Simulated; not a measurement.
## Geometry relaxation, with input and output: Mo11Te24 (part 1 of 3)

- system: Mo11Te24 (defect cell, 35 atoms in the cell)
- method: DFT PBE, scalar-relativistic, plane waves, PAW, spin-polarised

The structure derives from an entry of the Crystallography Open Database.

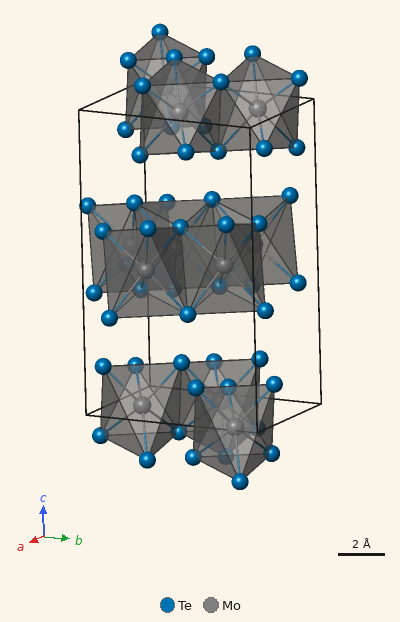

The input geometry (polyhedral view of the cell of the calculation, seen slightly off an axis; polyhedra are completed across the faces of the cell). An atom can appear more than once, as a periodic image.

Summary

- outcome: converged
- electrons treated: 538
- free energy: −222042.7539 eV
- Fermi energy: 11.953 eV
- net moment of the cell: 0.00 μB
- integrated absolute moment: 0.00 μB
- final volume: 910.91 Å³
- largest force (length of the vector) at the end: 0.033 eV/Å
- hardware: 8 threads of Arm Neoverse N1, 98 GiB of memory available, shared host
- wall time: 13 min (CPU time 1.7 h)
- peak memory: 4.7 GiB

The program warns: some starting moments were not kept. The k-point mesh is coarse for a cell of this size, so the results may not be converged.

Input file
```yaml
crystal:
  lattice:
    - [-6.33, 3.469, 0.0]
    - [-6.33, -6.938, 0.0]
    - [-0.946795, 0.0, 13.827624]
  atoms:
    - { symbol: Te, position: [0.5491468855, 0.8936674443, 0.3514973923], spin: 0.5 }
    - { symbol: Te, position: [0.8788, 0.5644, 0.3516] }
    - { symbol: Te, position: [0.212134, 0.231067, 0.3516] }
    - { symbol: Te, position: [0.7968399917, 0.7693701156, 0.6499797941], spin: 0.5 }
    - { symbol: Te, position: [0.1212, 0.4356, 0.6484] }
    - { symbol: Te, position: [0.4460604394, 0.104049671, 0.6485744287], spin: 0.5 }
    - { symbol: Te, position: [0.6908, 0.7204, 0.1045] }
    - { symbol: Te, position: [0.024134, 0.387067, 0.1045] }
    - { symbol: Te, position: [0.357466, 0.053733, 0.1045] }
    - { symbol: Te, position: [0.642534, 0.946267, 0.8955] }
    - { symbol: Te, position: [0.975866, 0.612933, 0.8955] }
    - { symbol: Te, position: [0.3092, 0.2796, 0.8955] }
    - { symbol: Te, position: [0.185334, 0.717667, 0.1486] }
    - { symbol: Te, position: [0.518666, 0.384333, 0.1486] }
    - { symbol: Te, position: [0.852, 0.051, 0.1486] }
    - { symbol: Te, position: [0.148, 0.949, 0.8514] }
    - { symbol: Te, position: [0.481334, 0.615667, 0.8514] }
    - { symbol: Te, position: [0.814666, 0.282333, 0.8514] }
    - { symbol: Te, position: [0.0438423901, 0.8980518486, 0.394790563], spin: 0.5 }
    - { symbol: Te, position: [0.379134, 0.564567, 0.3955] }
    - { symbol: Te, position: [0.7149416856, 0.2303108199, 0.3970547689], spin: 0.5 }
    - { symbol: Te, position: [0.287534, 0.768767, 0.6045] }
    - { symbol: Te, position: [0.620866, 0.435433, 0.6045] }
    - { symbol: Te, position: [0.9452127764, 0.1044909623, 0.6032120235], spin: 0.5 }
    - { symbol: Mo, position: [0.037934, 0.643967, 0.5066] }
    - { symbol: Mo, position: [0.371266, 0.310633, 0.5066] }
    - { symbol: Mo, position: [0.626041144, 0.6898104962, 0.496455593] }
    - { symbol: Mo, position: [0.962066, 0.356033, 0.4934] }
    - { symbol: Mo, position: [0.2992995207, 0.0264577176, 0.4923322586] }
    - { symbol: Mo, position: [0.961134, 0.855567, 0.0074] }
    - { symbol: Mo, position: [0.294466, 0.522233, 0.0074] }
    - { symbol: Mo, position: [0.6278, 0.1889, 0.0074] }
    - { symbol: Mo, position: [0.3722, 0.8111, 0.9926] }
    - { symbol: Mo, position: [0.705534, 0.477767, 0.9926] }
    - { symbol: Mo, position: [0.038866, 0.144433, 0.9926] }
magnetization:
  spin_polarized: true
basis:
  ecutwfc: 420
  fft_grid_basis: typed
kpoints:
  mp_grid: { grid: [2, 1, 1] }
hamiltonian:
  xc: pbe
  pseudopotentials: { kind: paw }
scf:
  occupations: { method: gaussian, width: 0.05 }
output:
  forces: true
  stress: false
  eigenvalues: false
  bader: false
  write_density: false
  volumetric_format: npy
  populations: true
relax:
  adjacent_minimum: "off"
  max_steps: 30
  f_tol: 0.05
```

Launched with:
```bash
dft run input.yaml --threads 8 --pin off --max-ram 16384MiB --backend cpu --events-out ev --progress --plain --runs-dir out
```

What the program printed
```
settings of this run that can trade accuracy for cost: output.eigenvalues: false. Do not mix this run's numbers with those of runs without the same settings; the input reference describes each key
Engine: dft, aarch64-unknown-linux-gnu
Pseudopotentials: kind: paw
Pseudopotential: Te, paw, valence charge 16, recommended cutoff 420 eV (normal), Te.paw
Pseudopotential: Mo, paw, valence charge 14, recommended cutoff 420 eV (normal), Mo.paw
Functional definition: PBE
  parameter kappa = 0.804
  parameter beta = 0.06672455060314922
  exchange = pbe_x(kappa = kappa, mu = beta*pi^2/3)
  correlation = pbe_c(beta = beta)
Crystal: 35 atoms, lattice volume = 910.913 Å³
Basis set: ecut = 420 eV, 17775 PW (Γ), exchange–correlation on 100×128×192 points (8 copies of the dense FFT grid, shifted against one another)
Bands: 325, of which v1, the nominal top of the filled ones, is band 269 counted from 1 (268 counted from 0)
Symmetry: 1 space group operations
Space group: P1 (ITA 1), of the structure as read, at distance tolerance 9.7e-5 Å
Magnetic group: BNS 1.1 (UNI 1), of the structure as read, at distance tolerance 9.7e-5 Å
k-points: 2
Non-local potential: Te, projectors of the file, l = 0: 2, l = 1: 2, l = 2: 2, l = 3: 2
Non-local potential: Mo, projectors of the file, l = 0: 3, l = 1: 2, l = 2: 2, l = 3: 1
PAW form: soft (Blöchl's): semilocal exchange-correlation on the pseudo side does not see the compensation charge
PAW one-centre angular grid: Te, 590 points (default); XC on 64 Gauss nodes
PAW one-centre angular grid: Mo, 590 points (default); XC on 64 Gauss nodes
Initial density: superposition of atomic densities (chi_scale 0.1, normalization cell)
Starting moments: Σ|m| = 3 μB on 6 of 35 sites
Initial wavefunctions: pseudopotential atomic-orbital guess
Functional: x = pbe(κ = 0.804, μ = 0.2195149727645171), c = pbe(β = 0.06672455060314922)
SCF iter   1: F=—  HF=-222048.024262 eV  |F-HF|=—  |Δ(HF+E_count)|=         —  Δρ=2.34e-2 (↑2.32e-2 ↓2.34e-2)  dr2=2.44e1  dr2_m=4.53e-2  M=1.647 μB ∫|m|=1.802 μB  β_m=0.30  ethr=3.10e-3  ⟨swp⟩=6.0  Hψ=4663  notcnv=0  defer=9
Mixer restart at iter 1: flushing history
preconditioner: auto → Kerker (q_TF=auto, 2.499 Å⁻¹)  [metal: Δε(μ)=0.027 eV  Ē_g=7.513 eV  σ=0.050 eV  W_gap=0.30  n_scr=236 (ndim 8)  ℏωp=17.8 eV  f_vac=0.012  D(μ)=14.90/eV (n_scr^D=74)]
spin=Collinear: Kerker preconditioning applied to the charge; magnetization (m = ρ↑ − ρ↓) channel mixes plain (no charge-response kernel on spin).
SCF iter   2: F=—  HF=-222044.730287 eV  |F-HF|=—  |Δ(HF+E_count)|=    3.29e0  Δρ=1.48e-2 (↑1.48e-2 ↓1.47e-2)  dr2=1.16e1  dr2_m=3.14e-2  M=1.136 μB ∫|m|=1.410 μB  β_m=0.50  ethr=3.10e-3  ⟨swp⟩=2.0  Hψ=1521  notcnv=0  defer=194
SCF iter   3: F=—  HF=-222042.750064 eV  |F-HF|=—  |Δ(HF+E_count)|=    1.98e0  Δρ=6.97e-3 (↑6.97e-3 ↓6.90e-3)  dr2=5.38e0  dr2_m=1.13e-2  M=0.532 μB ∫|m|=0.929 μB  β_m=0.75  ethr=2.15e-3  ⟨swp⟩=2.0  Hψ=1540  notcnv=0  defer=194
SCF iter   4: F=—  HF=-222042.279650 eV  |F-HF|=—  |Δ(HF+E_count)|=   4.70e-1  Δρ=7.14e-3 (↑7.02e-3 ↓7.14e-3)  dr2=5.64e0  dr2_m=1.57e-3  M=0.183 μB ∫|m|=0.472 μB  β_m=0.58  ethr=1.00e-3  ⟨swp⟩=2.0  Hψ=1882  notcnv=0  defer=194
SCF iter   5: F=—  HF=-222041.836832 eV  |F-HF|=—  |Δ(HF+E_count)|=   4.43e-1  Δρ=1.70e-3 (↑1.53e-3 ↓1.70e-3)  dr2=2.58e-1  dr2_m=1.05e-3  M=0.071 μB ∫|m|=0.292 μB  β_m=0.74  ethr=1.00e-3  ⟨swp⟩=2.0  Hψ=1522  notcnv=0  defer=194
SCF iter   6: F=—  HF=-222041.840913 eV  |F-HF|=—  |Δ(HF+E_count)|=         —  Δρ=1.44e-3 (↑1.41e-3 ↓1.44e-3)  dr2=2.31e-1  dr2_m=3.80e-4  M=0.012 μB ∫|m|=0.157 μB  β_m=0.74  ethr=4.79e-5  ⟨swp⟩=2.0  Hψ=1850  notcnv=0  defer=194
SCF iter   7: F=—  HF=-222041.833435 eV  |F-HF|=—  |Δ(HF+E_count)|=   7.48e-3  Δρ=1.17e-3 (↑1.17e-3 ↓1.16e-3)  dr2=1.64e-1  dr2_m=5.17e-5  M=-0.007 μB ∫|m|=0.079 μB  β_m=0.64  ethr=4.30e-5  ⟨swp⟩=2.0  Hψ=1882  notcnv=0  defer=194
preconditioner: auto → Resta (q_TF=auto, 2.499 Å⁻¹)  ε∞=7.0  [insulator: Δε(μ)=0.101 eV  Ē_g=7.256 eV  σ=0.050 eV  W_gap=0.85  n_scr=236 (ndim 8)  ℏωp=17.8 eV  f_vac=0.021  D(μ)=9.77/eV (n_scr^D=44)  ε∞_Penn≈7.0]
spin=Collinear: Resta preconditioning applied to the charge; magnetization (m = ρ↑ − ρ↓) channel mixes plain (no charge-response kernel on spin).
SCF iter   8: F=—  HF=-222041.824509 eV  |F-HF|=—  |Δ(HF+E_count)|=   8.93e-3  Δρ=5.00e-4 (↑5.00e-4 ↓4.66e-4)  dr2=2.68e-2  dr2_m=2.96e-5  M=-0.006 μB ∫|m|=0.070 μB  β_m=0.67  ethr=3.05e-5  ⟨swp⟩=2.0  Hψ=1368  notcnv=0  defer=194
SCF iter   9: F=—  HF=-222041.827695 eV  |F-HF|=—  |Δ(HF+E_count)|=   3.19e-3  Δρ=4.83e-4 (↑4.83e-4 ↓4.56e-4)  dr2=2.62e-2  dr2_m=1.17e-5  M=-0.008 μB ∫|m|=0.048 μB  β_m=0.53  ethr=4.99e-6  ⟨swp⟩=2.0  Hψ=1414  notcnv=0  defer=194
SCF iter  10: F=—  HF=-222041.826705 eV  |F-HF|=—  |Δ(HF+E_count)|=   9.90e-4  Δρ=1.71e-4 (↑1.71e-4 ↓1.58e-4)  dr2=2.55e-3  dr2_m=8.45e-6  M=-0.012 μB ∫|m|=0.038 μB  β_m=0.75  ethr=4.86e-6  ⟨swp⟩=1.8  Hψ=1321  notcnv=0  defer=194
SCF iter  11: F=—  HF=-222041.827794 eV  |F-HF|=—  |Δ(HF+E_count)|=   1.09e-3  Δρ=1.27e-4 (↑1.27e-4 ↓1.25e-4)  dr2=2.91e-3  dr2_m=3.20e-6  M=-0.010 μB ∫|m|=0.027 μB  β_m=0.75  ethr=4.74e-7  ⟨swp⟩=2.0  Hψ=1636  notcnv=0  defer=194
SCF iter  12: F=—  HF=-222041.827777 eV  |F-HF|=—  |Δ(HF+E_count)|=   1.74e-5  Δρ=1.03e-4 (↑1.03e-4 ↓9.51e-5)  dr2=1.71e-3  dr2_m=2.04e-6  M=-0.008 μB ∫|m|=0.022 μB  β_m=0.59  ethr=4.74e-7  ⟨swp⟩=2.0  Hψ=1442  notcnv=0  defer=194
SCF iter  13: F=—  HF=-222041.827743 eV  |F-HF|=—  |Δ(HF+E_count)|=   3.35e-5  Δρ=4.53e-5 (↑4.53e-5 ↓4.02e-5)  dr2=3.25e-4  dr2_m=1.42e-6  M=-0.007 μB ∫|m|=0.018 μB  β_m=0.80  ethr=3.18e-7  ⟨swp⟩=1.0  Hψ=1300  notcnv=0  defer=194
SCF iter  14: F=—  HF=-222041.827761 eV  |F-HF|=—  |Δ(HF+E_count)|=   1.74e-5  Δρ=2.23e-5 (↑2.23e-5 ↓2.09e-5)  dr2=4.87e-5  dr2_m=8.87e-7  M=-0.006 μB ∫|m|=0.015 μB  β_m=0.84  ethr=6.04e-8  ⟨swp⟩=1.5  Hψ=1302  notcnv=0  defer=194
SCF iter  15: F=—  HF=-222041.827772 eV  |F-HF|=—  |Δ(HF+E_count)|=   1.17e-5  Δρ=3.75e-5 (↑3.75e-5 ↓3.05e-5)  dr2=1.32e-4  dr2_m=5.09e-7  M=-0.004 μB ∫|m|=0.012 μB  β_m=0.58  ethr=9.05e-9  ⟨swp⟩=2.0  Hψ=1600  notcnv=0  defer=194  recentre
SCF iter  16: F=—  HF=-222041.827766 eV  |F-HF|=—  |Δ(HF+E_count)|=   6.47e-6  Δρ=1.72e-5 (↑1.33e-5 ↓1.72e-5)  dr2=2.97e-5  dr2_m=3.73e-7  M=-0.004 μB ∫|m|=0.010 μB  β_m=0.46  ethr=9.05e-9  ⟨swp⟩=2.0  Hψ=2998  notcnv=0
SCF iter  17: F=-222041.827760 eV  HF=-222041.827765 eV  |F-HF|=4.92e-6  |Δ(HF+E_count)|=   1.17e-6  Δρ=1.07e-5 (↑1.07e-5 ↓6.82e-6)  dr2=5.94e-6  dr2_m=3.00e-7  M=-0.003 μB ∫|m|=0.009 μB  ethr=5.53e-9  ⟨swp⟩=2.0  Hψ=2375  notcnv=0
WARN: the starting moments were not kept: the SCF closed with an absolute magnetisation of 9.0e-3 μB, where they sum to 3 μB in size (6 sites). That is at most 0.1 of that sum. Measured as dr2_m measures the in/out step, that magnetisation stands 3.5e-6 eV from none, at or under the dr2_threshold of 6.3e-5 eV: it is no larger than a step whose dr2_m would equal this threshold. The system may hold no moment; this SCF shows only that its start led to no more than that. To try another start: raise the starting moments (crystal.atoms[].spin, magnetization.per_species, magnetization.initial_magnetization, or on a non-collinear deck that types none of these the spinor_matrix: blocks that start its atoms; where the total moment is fixed, keep their sum and leave initial_magnetization as it is; typed ones take the place of any that the run laid by itself, positive ones on a crystal's lanthanoids without a Hubbard term where scf.initial_density.shell_occupations: [] is typed) or, if the notice of its spin-set hold's release reads "site moments contracting" or "site moments show no strong build", lengthen the hold (scf.mixing.spin_hold: { on: { confirm: 4 } }). Each may lead to a state that holds a moment. A second SCF, from the converged charge density, with the starting moments and any scf.initial_density.shell_occupations laid on it anew, would have followed, and was not run: the deck does not ask for one (magnetization.retry_lost_moments is false, the default). To let it run, set magnetization.retry_lost_moments: true and run the deck again, where that key's refused combinations let it; where memory then withholds it, that run's warning says so.
SCF 1 converged in 17 iterations: F = -222041.827760 eV  dr2 = 5.94e-6
  greatest PAW one-centre occupation: 0.998 electrons in one spin orbital (limit 2), on the Mo atom at site 24 (counted from 0), in its partial waves of l = 0
relax step   1: F+E_penalty+E_count = -222041.82775975 eV  Δ(F+E_penalty+E_count) = +0.000e0 eV  max|allowed force component| = 8.412e-1 eV/Å  Δτ_max = 0.0000 Å  (17 SCF iters, dr2 threshold 6.25e-5 eV, accepted)
Initial density: handed on by an earlier stage of this run
Starting moments: Σ|m| = 3 μB on 6 of 35 sites; this step starts from the density that it was given
Initial wavefunctions: those handed on with the density
iter 1 solved again at ethr=1.16e-4 eV; its pass at ethr=3.10e-3 eV (dr2=6.25e-1 eV) is discarded
SCF iter   1: F=—  HF=-222041.958114 eV  |F-HF|=—  |Δ(HF+E_count)|=         —  Δρ=5.74e-3 (↑5.65e-3 ↓5.74e-3)  dr2=6.29e-1  dr2_m=7.31e-2  M=-0.006 μB ∫|m|=0.092 μB  β_m=0.30  ethr=1.16e-4  ⟨swp⟩=2.0  Hψ=4648  notcnv=0  defer=188
preconditioner: auto → Resta (q_TF=auto, 2.499 Å⁻¹)  ε∞=7.2  [insulator: Δε(μ)=0.132 eV  Ē_g=7.180 eV  σ=0.050 eV  W_gap=0.94  n_scr=236 (ndim 8)  ℏωp=17.8 eV  f_vac=0.020  D(μ)=4.74/eV (n_scr^D=12)  ε∞_Penn≈7.2]
spin=Collinear: Resta preconditioning applied to the charge; magnetization (m = ρ↑ − ρ↓) channel mixes plain (no charge-response kernel on spin).
SCF iter   2: F=—  HF=-222041.930957 eV  |F-HF|=—  |Δ(HF+E_count)|=   2.72e-2  Δρ=4.15e-3 (↑4.07e-3 ↓4.15e-3)  dr2=3.01e-1  dr2_m=3.76e-2  M=-0.005 μB ∫|m|=0.070 μB  β_m=0.60  ethr=1.16e-4  ⟨swp⟩=1.0  Hψ=1300  notcnv=0  defer=188
SCF iter   3: F=—  HF=-222041.947303 eV  |F-HF|=—  |Δ(HF+E_count)|=   1.63e-2  Δρ=2.15e-3 (↑2.14e-3 ↓2.15e-3)  dr2=4.33e-1  dr2_m=2.51e-3  M=-0.002 μB ∫|m|=0.024 μB  β_m=0.52  ethr=5.59e-5  ⟨swp⟩=2.0  Hψ=1886  notcnv=0  defer=188
SCF iter   4: F=—  HF=-222041.918927 eV  |F-HF|=—  |Δ(HF+E_count)|=   2.84e-2  Δρ=5.26e-4 (↑5.26e-4 ↓5.24e-4)  dr2=2.06e-2  dr2_m=1.77e-5  M=-0.001 μB ∫|m|=0.007 μB  β_m=0.51  ethr=5.59e-5  ⟨swp⟩=2.0  Hψ=1424  notcnv=0  defer=188
SCF iter   5: F=—  HF=-222041.918765 eV  |F-HF|=—  |Δ(HF+E_count)|=   1.61e-4  Δρ=2.98e-4 (↑2.98e-4 ↓2.94e-4)  dr2=6.58e-3  dr2_m=2.27e-5  M=-0.000 μB ∫|m|=0.005 μB  β_m=0.56  ethr=3.82e-6  ⟨swp⟩=2.0  Hψ=1446  notcnv=0  defer=188
SCF iter   6: F=—  HF=-222041.918993 eV  |F-HF|=—  |Δ(HF+E_count)|=   2.28e-4  Δρ=1.83e-4 (↑1.82e-4 ↓1.83e-4)  dr2=2.73e-3  dr2_m=5.99e-6  M=-0.000 μB ∫|m|=0.003 μB  β_m=0.51  ethr=1.22e-6  ⟨swp⟩=2.0  Hψ=1356  notcnv=0  defer=188
SCF iter   7: F=—  HF=-222041.918896 eV  |F-HF|=—  |Δ(HF+E_count)|=   9.71e-5  Δρ=6.62e-5 (↑6.61e-5 ↓6.62e-5)  dr2=3.04e-4  dr2_m=1.69e-6  M=-0.000 μB ∫|m|=0.002 μB  β_m=0.61  ethr=5.08e-7  ⟨swp⟩=1.0  Hψ=1300  notcnv=0  defer=188
SCF iter   8: F=—  HF=-222041.918957 eV  |F-HF|=—  |Δ(HF+E_count)|=   6.08e-5  Δρ=5.37e-5 (↑5.37e-5 ↓5.34e-5)  dr2=4.55e-4  dr2_m=1.84e-7  M=-0.000 μB ∫|m|=0.001 μB  β_m=0.52  ethr=5.65e-8  ⟨swp⟩=2.0  Hψ=1488  notcnv=0  defer=188
SCF iter   9: F=—  HF=-222041.918946 eV  |F-HF|=—  |Δ(HF+E_count)|=   1.08e-5  Δρ=2.18e-5 (↑2.18e-5 ↓2.18e-5)  dr2=5.57e-5  dr2_m=3.71e-8  M=-0.000 μB ∫|m|=0.001 μB  β_m=0.63  ethr=5.65e-8  ⟨swp⟩=2.0  Hψ=1304  notcnv=0  defer=188
SCF iter  10: F=-222041.918914 eV  HF=-222041.918949 eV  |F-HF|=3.47e-5  |Δ(HF+E_count)|=   2.34e-6  Δρ=1.88e-5 (↑1.87e-5 ↓1.88e-5)  dr2=4.32e-5  dr2_m=1.42e-8  M=-0.000 μB ∫|m|=0.001 μB  ethr=8.22e-9  ⟨swp⟩=3.0  Hψ=2768  notcnv=0
the starting moments were not kept: the SCF closed with an absolute magnetisation of 5.4e-4 μB, where they sum to 3 μB in size (6 sites). That is at most 0.1 of that sum. Measured as dr2_m measures the in/out step, that magnetisation stands 6.8e-9 eV from none, at or under the dr2_threshold of 4.4e-5 eV: it is no larger than a step whose dr2_m would equal this threshold.
SCF 2 converged in 10 iterations: F = -222041.918914 eV  dr2 = 4.32e-5
  greatest PAW one-centre occupation: 0.998 electrons in one spin orbital (limit 2), on the Mo atom at site 26 (counted from 0), in its partial waves of l = 0
relax step   2: F+E_penalty+E_count = -222041.91891408 eV  Δ(F+E_penalty+E_count) = -9.115e-2 eV  max|allowed force component| = 8.970e-1 eV/Å  Δτ_max = 0.1950 Å  (10 SCF iters, dr2 threshold 4.42e-5 eV, accepted)
[... from here on the SCF iterations and repeated set-up lines of each step are left out, up to the last step ...]
SCF 3 converged in 9 iterations: F = -222042.340308 eV  dr2 = 1.51e-5
relax step   3: F+E_penalty+E_count = -222042.34030794 eV  Δ(F+E_penalty+E_count) = -4.214e-1 eV  max|allowed force component| = 2.851e-1 eV/Å  Δτ_max = 0.1534 Å  (9 SCF iters, dr2 threshold 5.03e-5 eV, accepted)
SCF 4 converged in 8 iterations: F = -222042.388545 eV  dr2 = 5.55e-6
relax step   4: F+E_penalty+E_count = -222042.38854540 eV  Δ(F+E_penalty+E_count) = -4.824e-2 eV  max|allowed force component| = 2.884e-1 eV/Å  Δτ_max = 0.0424 Å  (8 SCF iters, dr2 threshold 8.21e-6 eV, accepted)
SCF 5 converged in 11 iterations: F = -222042.468842 eV  dr2 = 3.15e-6
relax step   5: F+E_penalty+E_count = -222042.46884187 eV  Δ(F+E_penalty+E_count) = -8.030e-2 eV  max|allowed force component| = 3.338e-1 eV/Å  Δτ_max = 0.1907 Å  (11 SCF iters, dr2 threshold 8.40e-6 eV, accepted)
SCF 6 converged in 7 iterations: F = -222042.510632 eV  dr2 = 6.51e-5
relax step   6: F+E_penalty+E_count = -222042.51063212 eV  Δ(F+E_penalty+E_count) = -4.179e-2 eV  max|allowed force component| = 3.563e-1 eV/Å  Δτ_max = 0.0670 Å  (7 SCF iters, dr2 threshold 1.00e-4 eV, accepted)
SCF 7 converged in 9 iterations: F = -222042.554453 eV  dr2 = 4.16e-5
relax step   7: F+E_penalty+E_count = -222042.55445316 eV  Δ(F+E_penalty+E_count) = -4.382e-2 eV  max|allowed force component| = 5.122e-1 eV/Å  Δτ_max = 0.1954 Å  (9 SCF iters, dr2 threshold 1.00e-4 eV, accepted)
SCF 8 converged in 8 iterations: F = -222042.615282 eV  dr2 = 3.13e-5
```
